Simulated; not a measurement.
# AlN (F-43m):V_N-V_Al, thermodynamic levels from a 54-atom cell, part 2 of 3

Charge states of V_N-V_Al in AlN (F-43m), set against the band edges. Model: a cell of 54 host atoms with 1 N and 1 Al taken out.

Place-levels on r2SCAN runs: charge-transition levels and formation energies with image-charge correction and potential alignment at the atomic sites; PAW set soft_1.

So far: Starting point; Charge states.

### Step 3. Placing the levels, r2SCAN

A charged cell interacts with its images and the background, and its potential has another zero than the host's. place-levels removes the first by a point-charge model, screened by the static dielectric constant since the ions have relaxed around the charge, and the second by comparing potentials at atoms far from the defect.

The host is a run of the defect-free crystal in the same cutoffs, grids and k-points, so that basis and sampling errors cancel in part in the differences. The host is run in a cell of 2 atoms on a matching mesh. Its band edges are searched through the zone by a band path, so the gap is smaller than, or equal to, that on the mesh. Chemical potentials are energies per atom of N (N2 molecule) and Al (fcc), run with the same functional and cutoff.

The input, levels.point.yaml:

```yaml
host:
  run: host.point.run
states: [qm2.point.run, qm2_M2.point.run, qm1_M1.point.run, q0.point.run, q0_M2.point.run, qp1_M1.point.run, qp2.point.run, qp2_M2.point.run]
geometry_from:
  qm2.point.run: qm2.relax.run
  qm2_M2.point.run: qm2_M2.relax.run
  qm1_M1.point.run: qm1_M1.relax.run
  q0.point.run: q0.relax.run
  q0_M2.point.run: q0_M2.relax.run
  qp1_M1.point.run: qp1_M1.relax.run
  qp2.point.run: qp2.relax.run
  qp2_M2.point.run: qp2_M2.relax.run
  host.point.run: host.relax.run
chemical_potentials:
  "N":
    energy: -384.814403
    dataset: "<sha256 of the dataset>"
  Al:
    energy: -540.418346
    dataset: <sha256 of the dataset>
epsilon: 4.64
static_epsilon: 8.51
vertical:
  - { from: qm2.point.run, to: qm2.point_neutral.run }
  - { from: qm2_M2.point.run, to: qm2_M2.point_neutral.run }
  - { from: qm1_M1.point.run, to: qm1_M1.point_neutral.run }
  - { from: qp1_M1.point.run, to: qp1_M1.point_neutral.run }
  - { from: qp2.point.run, to: qp2.point_neutral.run }
  - { from: qp2_M2.point.run, to: qp2_M2.point_neutral.run }
```

On the command line:

```console
$ dft place-levels levels.point.yaml -- --threads 4 --pin off --max-ram 7536MiB
```

Log:

```text
[... repeated set-up lines and file paths are left out, and long positions are rounded to six places ...]
(+2/+1) 0.705 eV above the valence edge, 3.214 eV under the conduction edge
(+1/0) 1.397 eV above the valence edge, 2.522 eV under the conduction edge
(0/-1) 1.872 eV above the valence edge, 2.046 eV under the conduction edge
(-1/-2) 2.453 eV above the valence edge, 1.466 eV under the conduction edge
formation energy of charge +2: +9.250 eV with the Fermi level at the valence edge
formation energy of charge +1: +9.955 eV with the Fermi level at the valence edge
formation energy of charge 0: +11.351 eV with the Fermi level at the valence edge
formation energy of charge -1: +13.224 eV with the Fermi level at the valence edge
formation energy of charge -2: +15.676 eV with the Fermi level at the valence edge
vertical -2 to 0: no energy, since no alignment is typed
  the change from vertical[0].from (qm2.point.run) to vertical[0].to (qm2.point_neutral.run): by its potential at epsilon 4.64 it stands at 0.407 0.407 0.703, with an rms radius of about 2.2 Å (1.3 1.3 1.4 Å across the planes of the cell's vectors); [...]
vertical -2 to 0: no energy, since no alignment is typed
  the change from vertical[1].from (qm2_M2.point.run) to vertical[1].to (qm2_M2.point_neutral.run): by its potential at epsilon 4.64 it stands at 0.463 0.456 0.567, with an rms radius of about 2.8 Å (1.2 1.5 2.1 Å across the planes of the cell's vectors); [...]
vertical -1 to 0: no energy, since no alignment is typed
  the change from vertical[2].from (qm1_M1.point.run) to vertical[2].to (qm1_M1.point_neutral.run): by its potential at epsilon 4.64 it stands at 0.411 0.438 0.626, with an rms radius of about 2.4 Å (1.4 0.9 1.8 Å across the planes of the cell's vectors); [...]
vertical +1 to 0: no energy, since no alignment is typed
  the change from vertical[3].from (qp1_M1.point.run) to vertical[3].to (qp1_M1.point_neutral.run): by its potential at epsilon 4.64 it stands at 0.385 0.382 0.737, with an rms radius of about 1.6 Å (1.1 1.1 0.0 Å across the planes of the cell's vectors); [...]
vertical +2 to 0: no energy, since no alignment is typed
  the change from vertical[4].from (qp2.point.run) to vertical[4].to (qp2.point_neutral.run): by its potential at epsilon 4.64 it stands at 0.394 0.395 0.737, with an rms radius of about 2.1 Å (1.3 1.6 0.4 Å across the planes of the cell's vectors); [...]
vertical +2 to 0: no energy, since no alignment is typed
  the change from vertical[5].from (qp2_M2.point.run) to vertical[5].to (qp2_M2.point_neutral.run): by its potential at epsilon 4.64 it stands at 0.380 0.380 0.737, with an rms radius of about 1.8 Å (1.2 1.2 0.2 Å across the planes of the cell's vectors); [...]
  edges by r2scan, gap 3.918 eV; the host is sampled to repeats of 18.54 Å
  the defect's cells are sampled to repeats of 18.54 Å, like sampling
  charge +2: -24146.7528 eV with its correction of +0.057 eV, at epsilon 8.51, aligned at sites: -0.5635 eV, mean over 16 atomic sites at or beyond 4.63 Å from the defect at [0.3750, 0.3750, 0.5417], with +0.000000 for the charge's moments and without [...]
  charge +1: -24139.3476 eV with its correction of -0.238 eV, at epsilon 8.51, aligned at sites: -0.5338 eV, mean over 16 atomic sites at or beyond 4.63 Å from the defect at [0.3750, 0.3750, 0.5417], with -0.000000 for the charge's moments and without [...]
  charge 0: +0.000 eV for its dipole among its images, +2.353 omitted
  charge -1: -24122.6772 eV with its correction of +0.800 eV, at epsilon 8.51, aligned at sites: -0.5036 eV, mean over 16 atomic sites at or beyond 4.63 Å from the defect at [0.3750, 0.3750, 0.5417], with -0.000000 for the charge's moments and without [...]
  charge -2: -24113.5240 eV with its correction of +2.135 eV, at epsilon 8.51, aligned at sites: -0.4756 eV, mean over 16 atomic sites at or beyond 4.63 Å from the defect at [0.3750, 0.3750, 0.5417], with -0.000000 for the charge's moments and without [...]
  charge +2: states[6] (qp2.point.run) stands 0.553 eV higher, with a moment of 0.00 μB against 2.00
  charge 0: states[4] (q0_M2.point.run) stands 0.003 eV higher, with a moment of 2.00 μB against 0.00
  charge -2: states[1] (qm2_M2.point.run) stands 2.420 eV higher, with a moment of 2.00 μB against 0.00
  of states[7] (qp2_M2.point.run): it parts from the run that its charge is read beside by 2 carriers, of which the mean alone is read, by its potential at epsilon 4.64, taken for that of held ions (one typed too small widens it): that is narrow, but one of [...]
  of states[5] (qp1_M1.point.run): the far atoms show a dipole or second moment of the defect's charge, for which the correction takes or leaves out 0.447 eV: further moments aren't read, and the relaxed atoms' own pattern can pass for one, so compare a [...]
  of states[3] (q0.point.run): the far atoms show a dipole or second moment of the defect's charge, for which the correction takes or leaves out 2.353 eV: further moments aren't read, and the relaxed atoms' own pattern can pass for one, so compare a larger [...]
  of states[2] (qm1_M1.point.run): it parts from the run at its places by a charge that spreads by about 1.8 Å along one vector (1.3 Å or more is wide), by its potential at epsilon 4.64, taken for that of held ions (one typed too small widens it), where the [...]
  of states[0] (qm2.point.run): it parts from the run at its places by a charge that spreads by about 1.4 Å along one vector (1.3 Å or more is wide), by its potential at epsilon 4.64, taken for that of held ions (one typed too small widens it), where the cell [...]
  of states[6] (qp2.point.run): it parts from the run at its places by a charge that spreads by about 1.6 Å along one vector (1.3 Å or more is wide), by its potential at epsilon 4.64, taken for that of held ions (one typed too small widens it), where the cell [...]
  of states[4] (q0_M2.point.run): the far atoms show a dipole or second moment of the defect's charge, for which the correction takes or leaves out 0.212 eV: further moments aren't read, and the relaxed atoms' own pattern can pass for one, so compare a larger [...]
  of states[1] (qm2_M2.point.run): it parts from the run at its places by a charge that spreads by about 2.1 Å along one vector (1.3 Å or more is wide), by its potential at epsilon 4.64, taken for that of held ions (one typed too small widens it), where the [...]
  of vertical[0].from (qm2.point.run): its displacements don't fall off away from the defect: farther atoms stand 0.016 Å off the host's places. [...]
  vertical[0].to (qm2.point_neutral.run): levels filled in part (TS 0.016 eV): its energy is of no whole electron's
  of vertical[0].to (qm2.point_neutral.run): its displacements don't fall off away from the defect: farther atoms stand 0.016 Å off the host's places. [...]
  of vertical[1].from (qm2_M2.point.run): its moments are held at its close (magnetization.spin_locking), by a field of 1.027 eV a Bohr magneton, and its energy and levels are of the state that this holds: a run that lets them go can end lower; [...]
  vertical[1].to (qm2_M2.point_neutral.run): levels filled in part (TS 0.003 eV): its energy is of no whole electron's
  of vertical[2].from (qm1_M1.point.run): its displacements don't fall off away from the defect: farther atoms stand 0.011 Å off the host's places. [...]
  vertical[2].to (qm1_M1.point_neutral.run): levels filled in part (TS 0.012 eV): its energy is of no whole electron's
  of vertical[2].to (qm1_M1.point_neutral.run): its displacements don't fall off away from the defect: farther atoms stand 0.011 Å off the host's places. [...]
  of vertical[3].from (qp1_M1.point.run): stability_check_not_made
  vertical[3].to (qp1_M1.point_neutral.run): levels filled in part (TS 0.012 eV): its energy is of no whole electron's
  of vertical[4].from (qp2.point.run): its displacements don't fall off away from the defect: farther atoms stand 0.021 Å off the host's places. [...]
  of vertical[4].to (qp2.point_neutral.run): its displacements don't fall off away from the defect: farther atoms stand 0.021 Å off the host's places. [...]
  of vertical[5].from (qp2_M2.point.run): its displacements don't fall off away from the defect: farther atoms stand 0.01 Å off the host's places. [...]
  of vertical[5].to (qp2_M2.point_neutral.run): its displacements don't fall off away from the defect: farther atoms stand 0.01 Å off the host's places. [...]
```

The job ended after 1.2 s (4 threads of Arm Neoverse N1, shared host).

Under r2SCAN the gap is 3.92 eV, (+2/+1) 0.70, (+1/0) 1.40, (0/−1) 1.87, (−1/−2) 2.45 eV.

Levels between the charges placed, in eV above the valence top:

```tsv
	gap (eV)	(+2/+1)	(+1/0)	(0/−1)	(−1/−2)
r2SCAN	3.92	0.70	1.40	1.87	2.45
```

Corrections by state:

```tsv
charge	moment (μB)	image terms and alignment (eV)	band filling (eV)	ε used	over the lowest of its charge, as the program ranks them, band filling apart (eV)
+2	2.0	0.057	-	8.51	0.000
+1	1.0	-0.238	-	8.51	0.000
0	0.0	0.000	-	-	0.000
−1	1.0	0.800	-	8.51	0.000
−2	0.0	2.135	-	8.51	0.000
+2	0.0	-0.031	-	8.51	0.553
0	2.0	0.000	-	-	0.003
−2	2.0	2.055	-	8.51	2.420
```

The charged structures listed were also run neutral, and place-levels reads from each pair, by the potential or the spins, how wide the charge is by which they differ; that can be the carrier of either run.

```tsv
charge	rms radius (Å)	spread where it is widest against the cell (Å)	wide from (Å)	reading
+2	1.8	1.24	1.31	narrow
+1	1.6	1.13	1.31	narrow
−1	2.4	1.79	1.31	wide
−2	2.2	1.36	1.31	wide
```

The neutral runs of these pairs need not share the spin of the lowest neutral state, and very wide values only mean spread over the cell.

From the program's caveats on the states, each cut to its opening words:

- charge +2 (2 μB): it parts from the run that its charge is read beside by 2 carriers, of which the mean alone is read, by its potential at epsilon 4.64, taken for that of held [...]
- charge +2 (2 μB): its alignment with the host at atomic sites is doubtful: the mean over the far sites moves by -0.0603 eV from their farther parts to their nearer, more than [...]
- charge +2 (2 μB): its displacements don't fall off away from the defect: farther atoms stand 0.01 Å off the host's places
- charge +2 (2 μB), +1 (1 μB), −1 (1 μB), 0 (2 μB), −2 (2 μB): flagged: stability check not made
- charge +1 (1 μB): the far atoms show a dipole or second moment of the defect's charge, for which the correction takes or leaves out 0.447 eV: further moments aren't read, and [...]
- charge 0: the far atoms show a dipole or second moment of the defect's charge, for which the correction takes or leaves out 2.353 eV: further moments aren't read, and [...]
- charge 0: its displacements don't fall off away from the defect: farther atoms stand 0.023 Å off the host's places
- charge −1 (1 μB): it parts from the run at its places by a charge that spreads by about 1.8 Å along one vector (1.3 Å or more is wide), by its potential at epsilon 4.64, taken [...]
- charge −1 (1 μB): the host's ions (past the first shell or, of a walk that freed a part, those that it held) aren't shown at rest: they stand up to 0.060 Å off their sites, 0.81 [...]
- charge −1 (1 μB): the far atoms show a dipole or second moment of the defect's charge, for which the correction takes or leaves out 0.406 eV: further moments aren't read, and [...]
- charge −1 (1 μB): its displacements don't fall off away from the defect: farther atoms stand 0.011 Å off the host's places
- charge −2: it parts from the run at its places by a charge that spreads by about 1.4 Å along one vector (1.3 Å or more is wide), by its potential at epsilon 4.64, taken [...]
- charge −2: its alignment with the host at atomic sites is doubtful: the mean over the far sites moves by +0.0551 eV from their farther parts to their nearer, more than [...]
- charge −2: the far atoms show a dipole or second moment of the defect's charge, for which the correction takes or leaves out 1.074 eV: further moments aren't read, and [...]

The host's formation energy from the elements is -1.603 eV per atom; it sets how far the chemical potentials can move.

Limit set by the element alone; other compounds of these elements are not counted. Chemical potentials from the elements' reference states: Al 0.00 eV, N -3.21 eV. Formation energies (Al-rich), with the Fermi level at the valence top and at the conduction bottom (gap 3.92 eV):

```tsv
charge	at valence top (eV)	at conduction bottom (eV)	correction included (eV)
+2	6.04	13.88	0.06
+1	6.75	10.67	-0.24
0	8.15	8.15	0.00
−1	10.02	6.10	0.80
−2	12.47	4.63	2.13
```

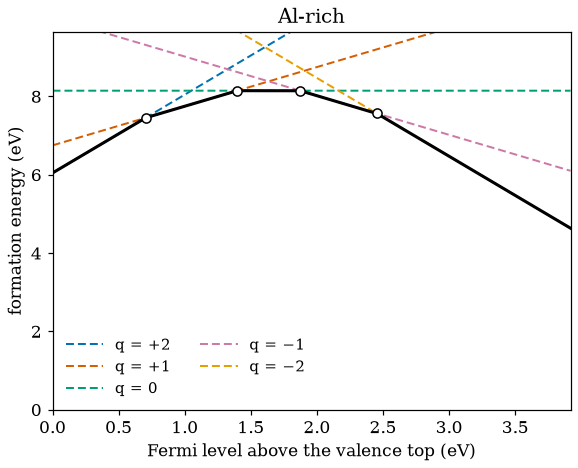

Formation energy against Fermi level; the thick line follows the lowest charge state and circles mark the transition levels.

Limit set by the element alone; other compounds of these elements are not counted. Chemical potentials from the elements' reference states: N 0.00 eV, Al -3.21 eV. Formation energies (N-rich), with the Fermi level at the valence top and at the conduction bottom (gap 3.92 eV):

```tsv
charge	at valence top (eV)	at conduction bottom (eV)	correction included (eV)
+2	6.04	13.88	0.06
+1	6.75	10.67	-0.24
0	8.15	8.15	0.00
−1	10.02	6.10	0.80
−2	12.47	4.63	2.13
```

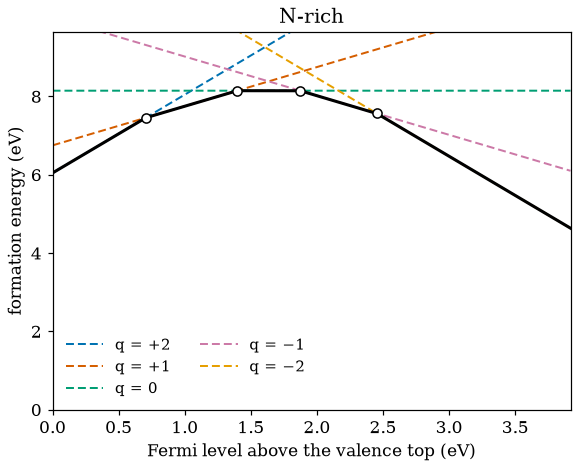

Formation energy against Fermi level; the thick line follows the lowest charge state and circles mark the transition levels.

(Part 2 of 3 ends here.)

[Logs are printed without paths, hosts, clocks, repeated set-up lines and the standing remarks that a program may print on its own settings, such as how far it seeks lower states.]

[Hosts, paths, dates, database ids (printed as entryN), source tags and the programs' standing remarks are cut or masked in the printed files.]

[Where a table of states has a column of steps, it counts the stored structures, which are thinned; the runs took as many ionic steps or more.]

[A defect's name tells the site on which it was built; relaxed atoms can leave that site.]

[For some hosts the program warned that the k-mesh of the response run may be too coarse for force constants and the static dielectric constant; such warnings are not shown here.]
